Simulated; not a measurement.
# Run report: LaGaNi4, geometry relaxation (part 1 of 2)

The run: geometry relaxation of LaGaNi4 (P-6m2, 6 atoms in the cell). Method and program: DFT r2SCAN, scalar-relativistic, plane waves, PAW, no spin polarisation.

The structure derives from a Materials Project entry. Figures and captions count atoms from 1; the log counts them from 0 in places.

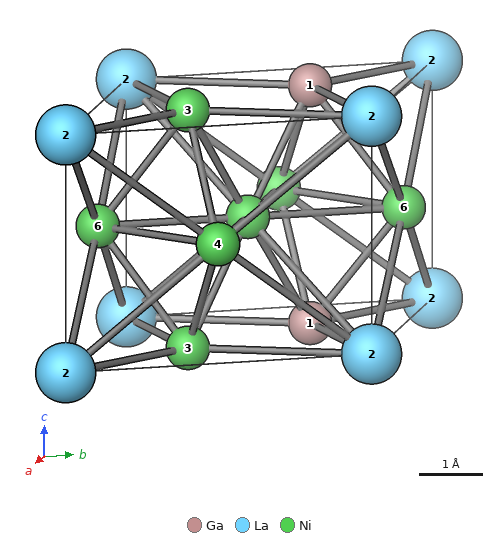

The structure as given in the input (ball-and-stick view of the cell of the calculation, seen slightly off an axis; atoms are numbered from 1 in the order of the input). An atom can appear more than once, as a periodic image.

**Input**
```yaml
crystal:
  lattice:
    - [5.16564782, 0.0, 0.0]
    - [-2.58282391, 4.47358224, 0.0]
    - [0.0, 0.0, 3.85199854]
  atoms:
    - { symbol: Ga, position: [0.3333333333, 0.6666666667, 0.0] }
    - { symbol: La, position: [0.0, 0.0, 0.0] }
    - { symbol: Ni, position: [0.6666666667, 0.3333333333, 0.0] }
    - { symbol: Ni, position: [0.9935383, 0.49676915, 0.5] }
    - { symbol: Ni, position: [0.50323085, 0.49676915, 0.5] }
    - { symbol: Ni, position: [0.50323085, 0.0064617, 0.5] }
basis:
  ecutwfc: 500
kpoints:
  mp_grid: { grid: [9, 9, 8] }
hamiltonian:
  xc: r2scan
scf:
  occupations: { method: gaussian, width: 0.05 }
output:
  forces: true
  stress: true
  eigenvalues: true
relax:
  adjacent_minimum: "off"
  f_tol: 0.005
  max_steps: 80
  cell: { stress_tol: 0.05 }
```

Command:
```bash
dft run input.yaml --threads 8 --pin off --max-ram 14336MiB --backend cpu --events-out ev --progress --plain --runs-dir out
```

**What the program printed**
```
Engine: dft, x86_64-unknown-linux-gnu
Pseudopotentials: kind: paw
Pseudopotential: Ga, paw, valence charge 13, recommended cutoff 500 eV (meta_gga), Ga.paw
Pseudopotential: La, paw, valence charge 11, recommended cutoff 500 eV (meta_gga), La.paw
Pseudopotential: Ni, paw, valence charge 18, recommended cutoff 500 eV (meta_gga), Ni.paw
Functional definition: r2SCAN
  parameter k0 = 0.174
  parameter k1 = 0.065
  parameter a1 = 4.9479
  exchange = r2scan_x(k0 = k0, k1 = k1, a1 = a1)
  correlation = r2scan_c
Crystal: 6 atoms, lattice volume = 89.016 Å³
Basis set: ecut = 500 eV, 2259 PW (Γ), exchange–correlation on 160×160×120 points (64 copies of the dense FFT grid, shifted against one another)
Bands: 58, of which v1, the nominal top of the filled ones, is band 48 counted from 1 (47 counted from 0)
Symmetry: 12 space group operations
Space group: P-6m2 (ITA 187), of the structure as read, at distance tolerance 4.5e-5 Å
k-points: 60 of 648 (time reversal used)
Non-local potential: Ga, projectors of the file, l = 0: 2, l = 1: 2, l = 2: 3, l = 3: 1
Non-local potential: La, projectors of the file, l = 0: 3, l = 1: 2, l = 2: 2, l = 3: 3
Non-local potential: Ni, projectors of the file, l = 0: 3, l = 1: 2, l = 2: 3, l = 3: 1
PAW form: soft (Blöchl's): semilocal exchange-correlation on the pseudo side does not see the compensation charge
PAW frozen core: Ga, regenerated for the run's functional (the file was generated under x = pbe(κ = 0.804, μ = 0.2195149727645171), c = pbe(β = 0.06672455060314922))
PAW frozen core: La, regenerated for the run's functional (the file was generated under x = pbe(κ = 0.804, μ = 0.2195149727645171), c = pbe(β = 0.06672455060314922))
PAW frozen core: Ni, regenerated for the run's functional (the file was generated under x = pbe(κ = 0.804, μ = 0.2195149727645171), c = pbe(β = 0.06672455060314922))
PAW one-centre angular grid: Ga, 590 points (default); XC on 160 Gauss nodes
PAW one-centre angular grid: La, 974 points (default); XC on 160 Gauss nodes
PAW one-centre angular grid: Ni, 590 points (default); XC on 160 Gauss nodes
Initial density: superposition of atomic densities (neutral atoms: chi_scale 0, normalization atom), corrected by the library's trained network
Initial wavefunctions: pseudopotential atomic-orbital guess
Functional: x = r2scan, c = r2scan; τ floored in thin density (d = 2e-4 eV/Å³)
SCF iter   1: F=—  HF=-33438.203622 eV  |F-HF|=—  |Δ(HF+E_count)|=         —  Δρ=4.30e-2  dr2=1.57e0  dr2_τ=1.76e-1  ethr=1.77e-3  ⟨swp⟩=5.0  Hψ=13300  notcnv=0  defer=5
preconditioner: auto → Kerker (q_TF=auto, 2.763 Å⁻¹)  [metal: Δε(μ)=0.020 eV  Ē_g=8.450 eV  σ=0.050 eV  W_gap=0.22  n_scr=26 (ndim 8)  ℏωp=31.0 eV  f_vac=0.000  D(μ)=2.68/eV (n_scr^D=20)]
SCF iter   2: F=—  HF=-33438.492299 eV  |F-HF|=—  |Δ(HF+E_count)|=   2.89e-1  Δρ=4.54e-2  dr2=1.08e0  dr2_τ=1.24e-2  ethr=1.64e-3  ⟨swp⟩=3.0  Hψ=5887  notcnv=0  defer=285
SCF iter   3: F=—  HF=-33438.374149 eV  |F-HF|=—  |Δ(HF+E_count)|=   1.18e-1  Δρ=1.41e-2  dr2=2.30e-1  dr2_τ=4.27e-4  ethr=1.12e-3  ⟨swp⟩=3.0  Hψ=4885  notcnv=0  defer=285
SCF iter   4: F=—  HF=-33438.360878 eV  |F-HF|=—  |Δ(HF+E_count)|=   1.33e-2  Δρ=1.52e-2  dr2=1.90e-1  dr2_τ=6.17e-4  ethr=2.39e-4  ⟨swp⟩=2.8  Hψ=4575  notcnv=0  defer=286
SCF iter   5: F=—  HF=-33438.346955 eV  |F-HF|=—  |Δ(HF+E_count)|=   1.39e-2  Δρ=7.44e-3  dr2=2.64e-2  dr2_τ=2.30e-4  ethr=1.98e-4  ⟨swp⟩=2.9  Hψ=4551  notcnv=0  defer=286
SCF iter   6: F=—  HF=-33438.348798 eV  |F-HF|=—  |Δ(HF+E_count)|=   1.84e-3  Δρ=2.63e-3  dr2=1.13e-2  dr2_τ=1.91e-5  ethr=2.75e-5  ⟨swp⟩=2.1  Hψ=5990  notcnv=0  defer=286
SCF iter   7: F=—  HF=-33438.348816 eV  |F-HF|=—  |Δ(HF+E_count)|=   1.86e-5  Δρ=4.19e-3  dr2=1.52e-2  dr2_τ=4.30e-5  ethr=1.17e-5  ⟨swp⟩=1.8  Hψ=3408  notcnv=0  defer=286
SCF iter   8: F=—  HF=-33438.347757 eV  |F-HF|=—  |Δ(HF+E_count)|=   1.06e-3  Δρ=1.78e-3  dr2=2.42e-3  dr2_τ=8.49e-6  ethr=1.17e-5  ⟨swp⟩=1.9  Hψ=3381  notcnv=0  defer=286
SCF iter   9: F=—  HF=-33438.347607 eV  |F-HF|=—  |Δ(HF+E_count)|=   1.49e-4  Δρ=3.49e-4  dr2=9.86e-5  dr2_τ=5.35e-7  ethr=2.52e-6  ⟨swp⟩=1.6  Hψ=3326  notcnv=0  defer=286
SCF iter  10: F=—  HF=-33438.347612 eV  |F-HF|=—  |Δ(HF+E_count)|=   4.74e-6  Δρ=8.18e-5  dr2=5.39e-6  dr2_τ=2.90e-8  ethr=1.03e-7  ⟨swp⟩=2.1  Hψ=5732  notcnv=0  defer=286
SCF iter  11: F=—  HF=-33438.347612 eV  |F-HF|=—  |Δ(HF+E_count)|=   1.43e-7  Δρ=5.52e-5  dr2=2.15e-6  dr2_τ=9.34e-9  ethr=5.61e-9  ⟨swp⟩=2.0  Hψ=5186  notcnv=0  defer=286
SCF iter  12: F=—  HF=-33438.347612 eV  |F-HF|=—  |Δ(HF+E_count)|=   1.45e-7  Δρ=2.75e-5  dr2=5.62e-7  dr2_τ=1.96e-9  ethr=2.24e-9  ⟨swp⟩=2.0  Hψ=4313  notcnv=0  defer=286
SCF iter  13: F=-33438.347611 eV  HF=-33438.347612 eV  |F-HF|=8.85e-8  |Δ(HF+E_count)|=   2.31e-8  Δρ=1.14e-5  dr2=9.89e-8  dr2_τ=3.76e-10  ethr=1.04e-10  ⟨swp⟩=10.0  Hψ=18342  notcnv=0
SCF 1 converged in 13 iterations: F = -33438.347611 eV  dr2 = 9.89e-8
  greatest PAW one-centre occupation: 1.001 electrons in one spin orbital (limit 2), on the Ni atom at site 2 (counted from 0), in its partial waves of l = 1
relax step   1: F+E_penalty+E_count = -33438.34761142 eV  Δ(F+E_penalty+E_count) = +0.000e0 eV  max|allowed force component| = 7.766e-3 eV/Å  Δτ_max = 0.0000 Å  P = -1.195 GPa  Ω = 89.016 Å³  (13 SCF iters, dr2 threshold 1.00e-7 eV, accepted)
Crystal: 6 atoms, lattice volume = 88.362 Å³
Basis set: ecut = 500 eV, 2235 PW (Γ), exchange–correlation on 160×160×120 points (64 copies of the dense FFT grid, shifted against one another)
Initial density: handed on by an earlier stage of this run
Initial wavefunctions: those handed on with the density
iter 1 solved again at ethr=3.93e-6 eV; its pass at ethr=3.10e-3 eV (dr2=3.77e-3 eV) is discarded
SCF iter   1: F=—  HF=-33438.346394 eV  |F-HF|=—  |Δ(HF+E_count)|=         —  Δρ=2.27e-3  dr2=3.09e-3  dr2_τ=2.13e-3  ethr=3.93e-6  ⟨swp⟩=2.0  Hψ=15173  notcnv=0
preconditioner: auto → Kerker (q_TF=auto, 2.766 Å⁻¹)  [metal: Δε(μ)=0.021 eV  Ē_g=8.048 eV  σ=0.050 eV  W_gap=0.24  n_scr=26 (ndim 8)  ℏωp=31.1 eV  f_vac=0.000  D(μ)=2.21/eV (n_scr^D=8)]
SCF iter   2: F=—  HF=-33438.351924 eV  |F-HF|=—  |Δ(HF+E_count)|=   5.53e-3  Δρ=4.16e-3  dr2=1.09e-2  dr2_τ=4.84e-5  ethr=3.22e-6  ⟨swp⟩=2.0  Hψ=6471  notcnv=0  recentre
SCF iter   3: F=—  HF=-33438.350884 eV  |F-HF|=—  |Δ(HF+E_count)|=   1.04e-3  Δρ=5.81e-4  dr2=2.65e-4  dr2_τ=1.27e-6  ethr=3.22e-6  ⟨swp⟩=2.0  Hψ=4934  notcnv=0
SCF iter   4: F=—  HF=-33438.350890 eV  |F-HF|=—  |Δ(HF+E_count)|=   5.82e-6  Δρ=6.79e-4  dr2=3.06e-4  dr2_τ=1.38e-6  ethr=2.77e-7  ⟨swp⟩=2.0  Hψ=4655  notcnv=0
SCF iter   5: F=—  HF=-33438.350872 eV  |F-HF|=—  |Δ(HF+E_count)|=   1.74e-5  Δρ=1.94e-4  dr2=2.33e-5  dr2_τ=2.84e-7  ethr=2.77e-7  ⟨swp⟩=1.9  Hψ=4063  notcnv=0
SCF iter   6: F=—  HF=-33438.350869 eV  |F-HF|=—  |Δ(HF+E_count)|=   2.75e-6  Δρ=4.68e-5  dr2=2.18e-6  dr2_τ=3.24e-8  ethr=2.43e-8  ⟨swp⟩=2.0  Hψ=5850  notcnv=0
SCF iter   7: F=—  HF=-33438.350870 eV  |F-HF|=—  |Δ(HF+E_count)|=   6.55e-7  Δρ=9.26e-5  dr2=4.92e-6  dr2_τ=2.52e-8  ethr=6.25e-10  ⟨swp⟩=7.0  Hψ=17133  notcnv=0
SCF iter   8: F=—  HF=-33438.350870 eV  |F-HF|=—  |Δ(HF+E_count)|=   2.06e-7  Δρ=5.35e-5  dr2=1.71e-6  dr2_τ=7.84e-9  ethr=2.27e-9  ⟨swp⟩=2.0  Hψ=3780  notcnv=0
SCF iter   9: F=-33438.350869 eV  HF=-33438.350870 eV  |F-HF|=2.91e-7  |Δ(HF+E_count)|=   1.35e-7  Δρ=2.37e-5  dr2=3.55e-7  dr2_τ=1.62e-9  ethr=6.25e-10  ⟨swp⟩=5.2  Hψ=13153  notcnv=0
SCF 2 converged in 9 iterations: F = -33438.350869 eV  dr2 = 3.55e-7
relax step   2: F+E_penalty+E_count = -33438.35086941 eV  Δ(F+E_penalty+E_count) = -3.258e-3 eV  max|allowed force component| = 5.735e-3 eV/Å  Δτ_max = 0.0005 Å  P = -0.209 GPa  Ω = 88.362 Å³  energy of the carried Pulay correction = +5.434e-4 eV  (9 SCF iters, dr2 threshold 6.00e-7 eV, accepted)
Crystal: 6 atoms, lattice volume = 88.248 Å³
iter 1 solved again at ethr=1.16e-7 eV; its pass at ethr=3.10e-3 eV (dr2=1.11e-4 eV) is discarded
SCF iter   1: F=—  HF=-33438.350967 eV  |F-HF|=—  |Δ(HF+E_count)|=         —  Δρ=4.12e-4  dr2=1.01e-4  dr2_τ=1.28e-4  ethr=1.16e-7  ⟨swp⟩=2.2  Hψ=14782  notcnv=0
preconditioner: auto → Kerker (q_TF=auto, 2.767 Å⁻¹)  [metal: Δε(μ)=0.016 eV  Ē_g=8.053 eV  σ=0.050 eV  W_gap=0.18  n_scr=26 (ndim 8)  ℏωp=31.1 eV  f_vac=0.000  D(μ)=2.21/eV (n_scr^D=8)]
SCF iter   2: F=—  HF=-33438.351211 eV  |F-HF|=—  |Δ(HF+E_count)|=   2.44e-4  Δρ=7.21e-4  dr2=3.28e-4  dr2_τ=1.48e-6  ethr=1.05e-7  ⟨swp⟩=2.0  Hψ=6296  notcnv=0  recentre
SCF iter   3: F=—  HF=-33438.351181 eV  |F-HF|=—  |Δ(HF+E_count)|=   2.99e-5  Δρ=1.22e-4  dr2=1.14e-5  dr2_τ=7.20e-8  ethr=1.05e-7  ⟨swp⟩=2.0  Hψ=4684  notcnv=0
SCF iter   4: F=—  HF=-33438.351182 eV  |F-HF|=—  |Δ(HF+E_count)|=   1.21e-6  Δρ=2.23e-4  dr2=3.09e-5  dr2_τ=1.49e-7  ethr=1.19e-8  ⟨swp⟩=2.0  Hψ=4891  notcnv=0  recentre
SCF iter   5: F=—  HF=-33438.351180 eV  |F-HF|=—  |Δ(HF+E_count)|=   1.89e-6  Δρ=5.80e-5  dr2=2.56e-6  dr2_τ=2.34e-8  ethr=1.19e-8  ⟨swp⟩=2.0  Hψ=4557  notcnv=0
SCF iter   6: F=-33438.351180 eV  HF=-33438.351180 eV  |F-HF|=2.25e-7  |Δ(HF+E_count)|=   2.16e-7  Δρ=2.16e-5  dr2=3.84e-7  dr2_τ=3.65e-9  ethr=5.61e-10  ⟨swp⟩=4.1  Hψ=16271  notcnv=0
SCF 3 converged in 6 iterations: F = -33438.351180 eV  dr2 = 3.84e-7
relax step   3: F+E_penalty+E_count = -33438.35117978 eV  Δ(F+E_penalty+E_count) = -3.104e-4 eV  max|allowed force component| = 4.346e-3 eV/Å  Δτ_max = 0.0001 Å  P = -0.009 GPa  Ω = 88.248 Å³  energy of the carried Pulay correction = +6.390e-4 eV  (6 SCF iters, dr2 threshold 5.39e-7 eV, accepted)
Crystal: 6 atoms, lattice volume = 88.247 Å³
Basis set: ecut = 500 eV, 2233 PW (Γ), exchange–correlation on 160×160×120 points (64 copies of the dense FFT grid, shifted against one another)
iter 1 solved again at ethr=8.94e-9 eV; its pass at ethr=3.10e-3 eV (dr2=8.58e-6 eV) is discarded
SCF iter   1: F=—  HF=-33438.351171 eV  |F-HF|=—  |Δ(HF+E_count)|=         —  Δρ=9.72e-5  dr2=8.59e-6  dr2_τ=2.37e-5  ethr=8.94e-9  ⟨swp⟩=3.1  Hψ=15933  notcnv=0
preconditioner: auto → Kerker (q_TF=auto, 2.767 Å⁻¹)  [metal: Δε(μ)=0.015 eV  Ē_g=8.052 eV  σ=0.050 eV  W_gap=0.17  n_scr=26 (ndim 8)  ℏωp=31.1 eV  f_vac=0.000  D(μ)=2.21/eV (n_scr^D=8)]
SCF iter   2: F=—  HF=-33438.351202 eV  |F-HF|=—  |Δ(HF+E_count)|=   3.07e-5  Δρ=1.89e-4  dr2=2.18e-5  dr2_τ=1.26e-7  ethr=8.94e-9  ⟨swp⟩=2.0  Hψ=6371  notcnv=0  recentre
SCF iter   3: F=—  HF=-33438.351200 eV  |F-HF|=—  |Δ(HF+E_count)|=   1.25e-6  Δρ=6.50e-5  dr2=3.71e-6  dr2_τ=2.28e-8  ethr=8.94e-9  ⟨swp⟩=2.0  Hψ=4657  notcnv=0
SCF iter   4: F=—  HF=-33438.351200 eV  |F-HF|=—  |Δ(HF+E_count)|=   1.31e-7  Δρ=2.81e-5  dr2=7.40e-7  dr2_τ=1.44e-8  ethr=3.87e-9  ⟨swp⟩=1.5  Hψ=3528  notcnv=0
SCF iter   5: F=—  HF=-33438.351200 eV  |F-HF|=—  |Δ(HF+E_count)|=   1.13e-8  Δρ=1.66e-5  dr2=2.98e-7  dr2_τ=3.69e-9  ethr=7.71e-10  ⟨swp⟩=2.0  Hψ=4623  notcnv=0
SCF iter   6: F=—  HF=-33438.351200 eV  |F-HF|=—  |Δ(HF+E_count)|=   8.89e-9  Δρ=1.23e-5  dr2=8.30e-8  dr2_τ=1.82e-9  ethr=3.10e-10  ⟨swp⟩=2.6  Hψ=5793  notcnv=0
SCF iter   7: F=-33438.351200 eV  HF=-33438.351200 eV  |F-HF|=9.10e-9  |Δ(HF+E_count)|=   5.79e-9  Δρ=5.11e-6  dr2=1.69e-8  dr2_τ=1.25e-10  ethr=2.20e-11  ⟨swp⟩=4.2  Hψ=15893  notcnv=0
SCF 4 converged in 7 iterations: F = -33438.351200 eV  dr2 = 1.69e-8
relax step   4: F+E_penalty+E_count = -33438.35120033 eV  Δ(F+E_penalty+E_count) = -2.055e-5 eV  max|allowed force component| = 2.106e-3 eV/Å  Δτ_max = 0.0002 Å  P = +0.002 GPa  Ω = 88.247 Å³  energy of the carried Pulay correction = +6.399e-4 eV  (7 SCF iters, dr2 threshold 2.11e-8 eV, accepted)
Initial wavefunctions: pseudopotential atomic-orbital guess (no wavefunctions were taken with the density)
iter 1 solved again at ethr=1.27e-8 eV; its pass at ethr=3.10e-3 eV (dr2=1.22e-5 eV) is discarded
SCF iter   1: F=—  HF=-33438.350582 eV  |F-HF|=—  |Δ(HF+E_count)|=         —  Δρ=2.56e-5  dr2=1.68e-7  dr2_τ=1.74e-7  ethr=1.27e-8  ⟨swp⟩=4.8  Hψ=24829  notcnv=0
SCF iter   2: F=—  HF=-33438.350588 eV  |F-HF|=—  |Δ(HF+E_count)|=   6.03e-6  Δρ=5.85e-5  dr2=2.07e-6  dr2_τ=2.56e-8  ethr=1.75e-10  ⟨swp⟩=2.4  Hψ=6448  notcnv=0
SCF iter   3: F=—  HF=-33438.350588 eV  |F-HF|=—  |Δ(HF+E_count)|=   3.69e-8  Δρ=4.50e-5  dr2=1.21e-6  dr2_τ=1.87e-8  ethr=1.75e-10  ⟨swp⟩=2.0  Hψ=6377  notcnv=0
SCF iter   4: F=—  HF=-33438.350588 eV  |F-HF|=—  |Δ(HF+E_count)|=   1.45e-7  Δρ=2.36e-5  dr2=3.72e-7  dr2_τ=1.82e-9  ethr=1.75e-10  ⟨swp⟩=2.0  Hψ=6364  notcnv=0
SCF iter   5: F=—  HF=-33438.350588 eV  |F-HF|=—  |Δ(HF+E_count)|=   2.01e-8  Δρ=3.89e-6  dr2=4.49e-9  dr2_τ=4.00e-10  ethr=1.75e-10  ⟨swp⟩=2.0  Hψ=4526  notcnv=0
SCF iter   6: F=—  HF=-33438.350588 eV  |F-HF|=—  |Δ(HF+E_count)|=   1.25e-8  Δρ=3.89e-6  dr2=9.11e-9  dr2_τ=1.09e-10  ethr=4.68e-12  ⟨swp⟩=2.0  Hψ=6371  notcnv=0
SCF iter   7: F=—  HF=-33438.350588 eV  |F-HF|=—  |Δ(HF+E_count)|=   1.21e-9  Δρ=8.19e-7  dr2=5.17e-10  dr2_τ=4.41e-11  ethr=4.68e-12  ⟨swp⟩=2.0  Hψ=4826  notcnv=0
SCF iter   8: F=—  HF=-33438.350588 eV  |F-HF|=—  |Δ(HF+E_count)|=  2.33e-10  Δρ=2.93e-7  dr2=7.54e-11  dr2_τ=9.73e-13  ethr=1.00e-12  ⟨swp⟩=2.4  Hψ=5568  notcnv=0
SCF iter   9: F=-33438.350588 eV  HF=-33438.350588 eV  |F-HF|=1.46e-11  |Δ(HF+E_count)|=  1.46e-11  Δρ=1.53e-7  dr2=2.60e-11  dr2_τ=1.29e-13  ethr=1.00e-12  ⟨swp⟩=4.4  Hψ=12660  notcnv=0
SCF 5 converged in 9 iterations: F = -33438.350588 eV  dr2 = 2.60e-11
relax step   5: F+E_penalty+E_count = -33438.35058778 eV  Δ(F+E_penalty+E_count) = +6.126e-4 eV  max|allowed force component| = 2.085e-3 eV/Å  Δτ_max = 0.0000 Å  P = -0.004 GPa  Ω = 88.247 Å³  stress off target by 5.79e-3 GPa  SCF on the basis re-selected at this cell (its energy is not comparable with the rows above)  (9 SCF iters)
```

Time and hardware: the r2SCAN cell relaxation behind this (6 atoms in its input) took 79 s on 8 threads of AMD EPYC 7R43 (Zen 3), with a peak memory of 1 GiB. The host was shared, so the time is rough. The program was a development build.
